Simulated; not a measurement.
# How the atoms sit in EuS

EuS (space group Fm3̄m, No. 225), a = 5.761 Å. Cell and atoms were relaxed with PBE with D3(BJ) dispersion.

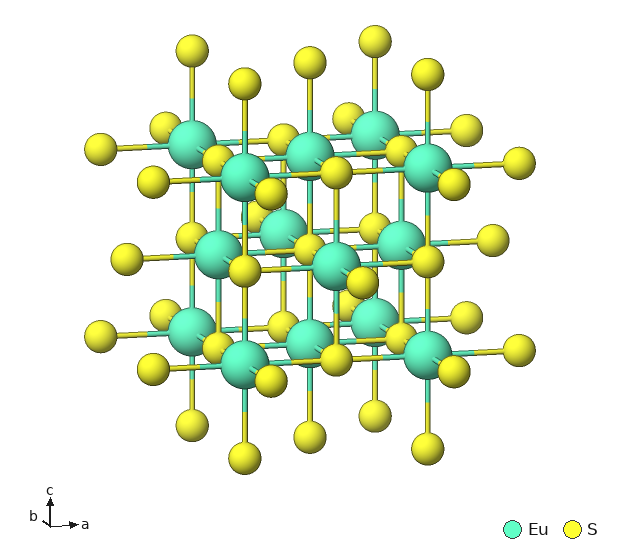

Atoms beyond the cell are drawn where they complete the neighbours of those inside.

**How many S atoms surround each Eu, and how are they arranged?** Six S, at the corners of a regular octahedron, 2.88 Å away.

**And seen from S: to which atoms is it bound?** To six Eu.

**Which formula do these two numbers give?** Each Eu has 6 bonds to S and each S has 6 to Eu, so there is 6/6 = 1 S for each Eu: EuS.

The run (cell relaxation, PBE+D3(BJ), spin-polarised, EuS, 2 atoms, k-mesh 10×10×10, cutoff 420 eV) took 24 s on 4 threads of Arm Neoverse N1, shared host.
